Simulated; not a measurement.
## Al₄O: single-point calculation (part 1 of 2)

- system: Al₄O (slab, 5 atoms in the cell)
- method: DFT LDA, scalar-relativistic, plane waves, PAW, PAW set soft_1, spin-polarised

The structure derives from an entry of the Crystallography Open Database. Figures and captions count atoms from 1; the log counts them from 0 in places.

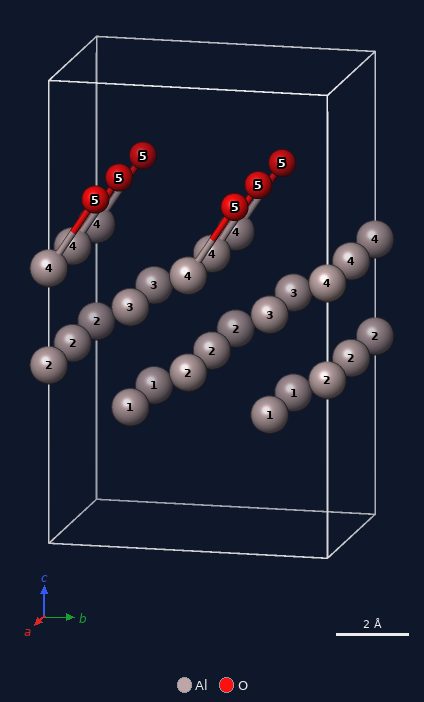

**Figure 1.** The structure as given in the input (ball-and-stick view of the 2 × 2 repeat of the cell, with the vacuum cut short, seen slightly off an axis; bonded neighbours outside the cell are drawn too; atoms are numbered from 1 in the order of the input). An atom can appear more than once, as a periodic image.

**The input**
```yaml
crystal:
  lattice:
    - [2.817186551, 0.0, 0.0]
    - [0.0, 3.9841034282, 0.0]
    - [0.0, 0.0, 21.1723116114]
  atoms:
    - { symbol: Al, position: [0.5, 0.5, 0.1889259932] }
    - { symbol: Al, position: [0.0, 0.0, 0.2554559642] }
    - { symbol: Al, position: [0.5, 0.5, 0.3237193632] }
    - { symbol: Al, position: [0.0, 0.0, 0.385990522] }
    - { symbol: O, position: [0.0, 0.3333333333, 0.4818704636], spin: 2.0 }
basis:
  ecutwfc: 420
kpoints:
  mp_grid: { grid: [9, 7, 1] }
hamiltonian:
  xc: lda
  pseudopotentials: { kind: paw, paw: { folder: soft_1 } }
scf:
  occupations: { method: gaussian, width: 0.1 }
output:
  forces: true
  eigenvalues: true
  populations: true
  write_density: true
  write_potential: true
  elf: true
  volumetric_format: npy
magnetization:
  spin_polarized: true
efield:
  axis: 3
  dipole_correction: true
  ramp_width: 0.04
```

Launched with:
```bash
dft run input.yaml --threads 1 --pin off --max-ram 3072MiB --backend cpu --events-out ev --progress --plain --runs-dir out
```

**What the program printed**
```
Warning: [file] the record states the generating functional pbe (its physics header spells it `PBE`), which answers neither for hamiltonian.xc's functional nor for the lda family's — results may be inconsistent (PPs are generated against a specific XC)
Warning: [file] the record states the generating functional pbe (its physics header spells it `PBE`), which answers neither for hamiltonian.xc's functional nor for the lda family's — results may be inconsistent (PPs are generated against a specific XC)
Engine: dft, aarch64-unknown-linux-gnu
Pseudopotentials: kind: paw
Pseudopotential: Al, paw, valence charge 3, recommended cutoff 420 eV (normal), [file]
Pseudopotential: O, paw, valence charge 6, recommended cutoff 420 eV (normal), [file]
Functional definition: SPW92
  exchange = slater_x
  correlation = pw_c
Crystal: 5 atoms, lattice volume = 237.637 Å³
Basis set: ecut = 420 eV, 4679 PW (Γ)
Bands: 15, of which v1, the nominal top of the filled ones, is band 9 counted from 1 (8 counted from 0)
Symmetry: 2 space group operations
k-points: 20 of 63 (time reversal used)
Non-local potential: Al, projectors of the file, l = 0: 2, l = 1: 2, l = 2: 1
Non-local potential: O, projectors of the file, l = 0: 2, l = 1: 2, l = 2: 1
PAW form: soft (Blöchl's): semilocal exchange-correlation on the pseudo side does not see the compensation charge
PAW frozen core: Al, regenerated for the run's functional, and the local potential with it (the file was generated under x = pbe(κ = 0.804, μ = 0.2195149727645171), c = pbe(β = 0.06672455060314922))
PAW frozen core: O, regenerated for the run's functional, and the local potential with it (the file was generated under x = pbe(κ = 0.804, μ = 0.2195149727645171), c = pbe(β = 0.06672455060314922))
PAW one-centre angular grid: Al, 110 points (default); XC on 64 Gauss nodes
PAW one-centre angular grid: O, 110 points (default); XC on 64 Gauss nodes
Initial density: superposition of atomic densities (neutral atoms: chi_scale 0, normalization atom)
Starting moments: Σ|m| = 2 μB on 1 of 5 sites
Initial wavefunctions: pseudopotential atomic-orbital guess
Functional: x = slater, c = lda
SCF iter   1: F=—  HF=-2602.647875 eV  |F-HF|=—  |Δ(HF+E_count)|=         —  Δρ=5.31e-2 (↑1.06e-2 ↓5.31e-2)  dr2=2.93e1  dr2_m=1.72e0  M=0.362 μB ∫|m|=0.702 μB  β_m=0.30  ethr=3.10e-3  p=-0.000 e·Å  D=-2.73e-7 V/Å  ΔV_dip=0.00 eV  dr2_dipole=1.30e1  V_vac-E_F(+/−)=7.35/7.35 eV  ⟨swp⟩=9.3  Hψ=4847  notcnv=0
efield: sawtooth ramp at fractional position 0.8154 (placed from the atoms, in the widest stretch of the axis that holds none; the zero of the levels goes with the place), width 0.0400; the density the first Hamiltonian is built on has a dipole p = -0.000 e·Å; the dipole correction subtracts the counter field D = -2.73e-7 V/Å, which shifts the + side's vacuum level by +0.00 eV against the − side's; the planar-averaged density in the ramp window peaks in size at 4.7e-7 e/Å³
preconditioner: auto → LDOS  [metal: Δε(μ)=0.025 eV  Ē_g=6.557 eV  σ=0.100 eV  W_gap=0.14  n_scr=20 (ndim 8)  ℏωp=9.6 eV  f_vac=0.525  D(μ)=2.38/eV (n_scr^D=8)]
spin=Collinear: LDOS preconditioning applied to the charge; magnetization (m = ρ↑ − ρ↓) channel mixes plain (no charge-response kernel on spin).
SCF iter   2: F=—  HF=-2601.531225 eV  |F-HF|=—  |Δ(HF+E_count)|=    1.12e0  Δρ=3.31e-2 (↑9.15e-3 ↓3.31e-2)  dr2=1.41e1  dr2_m=5.71e-1  M=0.530 μB ∫|m|=0.800 μB  β_m=0.30  ethr=3.10e-3  p=-0.152 e·Å  D=-1.15e-1 V/Å  ΔV_dip=2.44 eV  dr2_dipole=5.54e0  V_vac-E_F(+/−)=7.88/5.43 eV  ⟨swp⟩=3.1  Hψ=1322  notcnv=0  defer=48  κ⁻¹=1.0e0(r=1)
SCF iter   3: F=—  HF=-2601.473418 eV  |F-HF|=—  |Δ(HF+E_count)|=   5.78e-2  Δρ=2.53e-2 (↑1.40e-2 ↓2.53e-2)  dr2=9.60e0  dr2_m=2.71e-1  M=1.713 μB ∫|m|=1.802 μB  β_m=1.00  ethr=3.10e-3  p=-0.397 e·Å  D=-3.02e-1 V/Å  ΔV_dip=6.40 eV  dr2_dipole=4.88e0  V_vac-E_F(+/−)=8.81/2.41 eV  ⟨swp⟩=5.1  Hψ=1789  notcnv=0  defer=50  κ⁻¹=7.6e-3(r=2)
SCF iter   4: F=—  HF=-2601.026645 eV  |F-HF|=—  |Δ(HF+E_count)|=   4.47e-1  Δρ=2.39e-2 (↑6.63e-3 ↓2.39e-2)  dr2=5.30e0  dr2_m=4.16e-1  M=0.917 μB ∫|m|=1.122 μB  β_m=0.30  ethr=3.10e-3  p=-0.189 e·Å  D=-1.44e-1 V/Å  ΔV_dip=3.05 eV  dr2_dipole=2.19e0  V_vac-E_F(+/−)=8.13/5.09 eV  ⟨swp⟩=4.1  Hψ=1661  notcnv=0  defer=43  κ⁻¹=7.2e-4(r=3)
SCF iter   5: F=—  HF=-2600.905447 eV  |F-HF|=—  |Δ(HF+E_count)|=   1.21e-1  Δρ=7.01e-3 (↑1.22e-3 ↓7.01e-3)  dr2=2.15e-1  dr2_m=3.10e-2  M=1.275 μB ∫|m|=1.412 μB  β_m=0.30  ethr=3.10e-3  p=-0.252 e·Å  D=-1.92e-1 V/Å  ΔV_dip=4.06 eV  dr2_dipole=7.77e-2  V_vac-E_F(+/−)=8.47/4.40 eV  ⟨swp⟩=1.7  Hψ=840  notcnv=0  defer=44  κ⁻¹=1.4e-4(r=4)
SCF iter   6: F=—  HF=-2600.924420 eV  |F-HF|=—  |Δ(HF+E_count)|=   1.90e-2  Δρ=6.70e-3 (↑1.02e-3 ↓6.70e-3)  dr2=3.17e-1  dr2_m=2.19e-2  M=1.245 μB ∫|m|=1.386 μB  β_m=0.30  ethr=1.19e-3  p=-0.253 e·Å  D=-1.93e-1 V/Å  ΔV_dip=4.08 eV  dr2_dipole=1.19e-1  V_vac-E_F(+/−)=8.49/4.41 eV  ⟨swp⟩=1.2  Hψ=762  notcnv=0  defer=44  κ⁻¹=5.3e-6(r=5)
SCF iter   7: F=—  HF=-2600.927587 eV  |F-HF|=—  |Δ(HF+E_count)|=   3.17e-3  Δρ=4.27e-3 (↑1.27e-3 ↓4.27e-3)  dr2=1.94e-1  dr2_m=7.45e-3  M=1.253 μB ∫|m|=1.393 μB  β_m=1.00  ethr=1.19e-3  p=-0.256 e·Å  D=-1.95e-1 V/Å  ΔV_dip=4.13 eV  dr2_dipole=8.31e-2  V_vac-E_F(+/−)=8.53/4.40 eV  ⟨swp⟩=1.2  Hψ=569  notcnv=0  defer=44  κ⁻¹=1.3e-6(r=6)
SCF iter   8: F=—  HF=-2600.925006 eV  |F-HF|=—  |Δ(HF+E_count)|=   2.58e-3  Δρ=2.02e-3 (↑1.68e-3 ↓2.02e-3)  dr2=5.96e-3  dr2_m=6.94e-3  M=1.321 μB ∫|m|=1.452 μB  β_m=1.00  ethr=1.08e-3  p=-0.276 e·Å  D=-2.10e-1 V/Å  ΔV_dip=4.45 eV  dr2_dipole=2.82e-3  V_vac-E_F(+/−)=8.61/4.16 eV  ⟨swp⟩=1.4  Hψ=610  notcnv=0  defer=44  κ⁻¹=4.9e-7(r=7)
SCF iter   9: F=—  HF=-2600.926082 eV  |F-HF|=—  |Δ(HF+E_count)|=   1.08e-3  Δρ=1.75e-3 (↑2.59e-4 ↓1.75e-3)  dr2=2.60e-2  dr2_m=1.93e-3  M=1.360 μB ∫|m|=1.490 μB  β_m=1.00  ethr=3.31e-5  p=-0.270 e·Å  D=-2.06e-1 V/Å  ΔV_dip=4.35 eV  dr2_dipole=1.05e-2  V_vac-E_F(+/−)=8.56/4.20 eV  ⟨swp⟩=2.1  Hψ=1010  notcnv=0  defer=41  κ⁻¹=3.1e-7(r=8)
SCF iter  10: F=—  HF=-2600.926973 eV  |F-HF|=—  |Δ(HF+E_count)|=   8.91e-4  Δρ=1.75e-3 (↑6.34e-4 ↓1.75e-3)  dr2=4.84e-2  dr2_m=7.55e-4  M=1.387 μB ∫|m|=1.516 μB  β_m=1.20  ethr=3.31e-5  p=-0.269 e·Å  D=-2.05e-1 V/Å  ΔV_dip=4.33 eV  dr2_dipole=1.94e-2  V_vac-E_F(+/−)=8.53/4.20 eV  ⟨swp⟩=1.0  Hψ=567  notcnv=0  defer=41
Mixer restart at iter 10: flushing history
spin-set hold released at iteration 10 (site moments contracting): the magnetisation degrees of freedom join the quasi-Newton model from the next iteration; the mixer history was flushed
SCF iter  11: F=—  HF=-2600.927544 eV  |F-HF|=—  |Δ(HF+E_count)|=   5.71e-4  Δρ=1.74e-3 (↑1.06e-3 ↓1.74e-3)  dr2=7.31e-2  dr2_m=2.84e-4  M=1.411 μB ∫|m|=1.538 μB  β_m=0.65  ethr=3.31e-5  p=-0.268 e·Å  D=-2.04e-1 V/Å  ΔV_dip=4.31 eV  dr2_dipole=2.91e-2  V_vac-E_F(+/−)=8.51/4.20 eV  ⟨swp⟩=1.0  Hψ=568  notcnv=0  defer=41
density mixer auto → msr1: a metal under ldos (density of states about μ 1.29 of a free-electron gas's, 20 screened modes)
SCF iter  12: F=—  HF=-2600.927773 eV  |F-HF|=—  |Δ(HF+E_count)|=   2.29e-4  Δρ=1.20e-3 (↑9.51e-4 ↓1.20e-3)  dr2=5.06e-2  dr2_m=4.51e-5  M=1.408 μB ∫|m|=1.538 μB  β_m=0.82  ethr=3.31e-5  p=-0.265 e·Å  D=-2.02e-1 V/Å  ΔV_dip=4.27 eV  dr2_dipole=2.01e-2  V_vac-E_F(+/−)=8.48/4.21 eV  ⟨swp⟩=1.4  Hψ=589  notcnv=0  defer=41
SCF iter  13: F=—  HF=-2600.927675 eV  |F-HF|=—  |Δ(HF+E_count)|=   9.78e-5  Δρ=2.08e-4 (↑1.33e-4 ↓2.08e-4)  dr2=1.18e-4  dr2_m=4.05e-5  M=1.338 μB ∫|m|=1.474 μB  β_m=0.84  ethr=3.31e-5  p=-0.264 e·Å  D=-2.01e-1 V/Å  ΔV_dip=4.25 eV  dr2_dipole=1.18e-5  V_vac-E_F(+/−)=8.50/4.24 eV  ⟨swp⟩=1.4  Hψ=654  notcnv=0  defer=41
SCF iter  14: F=—  HF=-2600.927747 eV  |F-HF|=—  |Δ(HF+E_count)|=   7.11e-5  Δρ=1.31e-4 (↑6.98e-5 ↓1.31e-4)  dr2=4.02e-5  dr2_m=2.03e-5  M=1.342 μB ∫|m|=1.478 μB  β_m=0.90  ethr=6.56e-7  p=-0.263 e·Å  D=-2.00e-1 V/Å  ΔV_dip=4.24 eV  dr2_dipole=9.13e-6  V_vac-E_F(+/−)=8.49/4.25 eV  ⟨swp⟩=2.1  Hψ=977  notcnv=0  defer=41
SCF iter  15: F=—  HF=-2600.927793 eV  |F-HF|=—  |Δ(HF+E_count)|=   4.61e-5  Δρ=2.57e-5 (↑1.80e-5 ↓2.57e-5)  dr2=6.49e-6  dr2_m=4.81e-7  M=1.340 μB ∫|m|=1.476 μB  β_m=0.95  ethr=2.24e-7  p=-0.263 e·Å  D=-2.01e-1 V/Å  ΔV_dip=4.25 eV  dr2_dipole=1.14e-6  V_vac-E_F(+/−)=8.49/4.25 eV  ⟨swp⟩=2.2  Hψ=864  notcnv=0  defer=41
SCF iter  16: F=—  HF=-2600.927794 eV  |F-HF|=—  |Δ(HF+E_count)|=   1.41e-6  Δρ=8.32e-6 (↑2.37e-6 ↓8.32e-6)  dr2=2.94e-7  dr2_m=4.75e-8  M=1.341 μB ∫|m|=1.476 μB  β_m=0.96  ethr=3.61e-8  p=-0.263 e·Å  D=-2.00e-1 V/Å  ΔV_dip=4.24 eV  dr2_dipole=1.47e-7  V_vac-E_F(+/−)=8.49/4.25 eV  ⟨swp⟩=1.8  Hψ=748  notcnv=0  defer=41
iter 17 did not close the SCF: its close was put off for the exchange–correlation potential of the local minority spin (scf_convergence_deferred on its scf_iter line)
SCF iter  17: F=-2600.927794 eV  HF=-2600.927794 eV  |F-HF|=2.59e-8  |Δ(HF+E_count)|=   1.41e-7  Δρ=2.84e-6 (↑7.81e-7 ↓2.84e-6)  dr2=3.29e-8  dr2_m=5.07e-9  M=1.341 μB ∫|m|=1.476 μB  β_m=0.96  ethr=5.56e-10  p=-0.263 e·Å  D=-2.00e-1 V/Å  ΔV_dip=4.24 eV  dr2_dipole=1.32e-8  V_vac-E_F(+/−)=8.49/4.25 eV  ⟨swp⟩=19.9  Hψ=5877  notcnv=0
iter 18 met the thresholds in force, and the SCF goes on: an eigenvalue changes by 6.47 meV, over its tolerance of 1.00 meV (output.eigenvalues, Limitations)
SCF iter  18: F=-2600.927794 eV  HF=-2600.927794 eV  |F-HF|=8.37e-10  |Δ(HF+E_count)|=   8.18e-9  Δρ=5.49e-7 (↑3.06e-7 ↓5.49e-7)  dr2=1.73e-9  dr2_m=2.24e-10  M=1.341 μB ∫|m|=1.476 μB  β_m=0.95  ethr=1.83e-10  p=-0.263 e·Å  D=-2.00e-1 V/Å  ΔV_dip=4.24 eV  dr2_dipole=5.66e-10  V_vac-E_F(+/−)=8.49/4.25 eV  ⟨swp⟩=8.2  Hψ=3904  notcnv=0
SCF iter  19: F=-2600.927794 eV  HF=-2600.927794 eV  |F-HF|=1.36e-11  |Δ(HF+E_count)|=  9.21e-10  Δρ=9.34e-8 (↑9.34e-8 ↓8.17e-8)  dr2=1.03e-10  dr2_m=4.74e-12  M=1.341 μB ∫|m|=1.476 μB  ethr=9.63e-12  p=-0.263 e·Å  D=-2.00e-1 V/Å  ΔV_dip=4.24 eV  dr2_dipole=1.22e-12  V_vac-E_F(+/−)=8.49/4.25 eV  ⟨swp⟩=6.5  Hψ=3515  notcnv=0
SCF 1 converged in 19 iterations: F = -2600.927794 eV  dr2 = 1.03e-10
  greatest PAW one-centre occupation: 0.884 electrons in one spin orbital (limit 2), on the O atom at site 4 (counted from 0), in its partial waves of l = 0
```

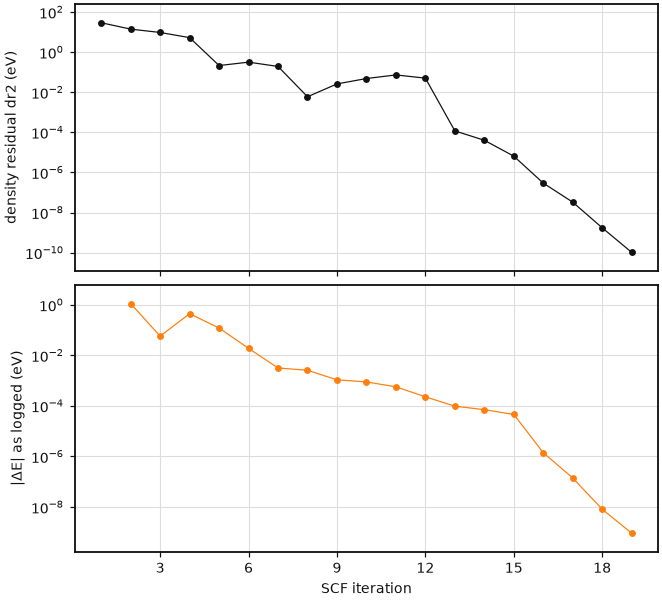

**Figure 2.** Convergence of the self-consistent field: density residual dr2 and size of the energy change against the SCF iteration. The residual comes down, with one marked jump up, by a factor of about 4, at step 9.

Time and hardware: the LDA single point behind this (5 atoms in its input) took 52 s (wall time) on one thread of Arm Neoverse N1, with a peak memory of 0.42 GiB. The host was shared, and the program was a development build.
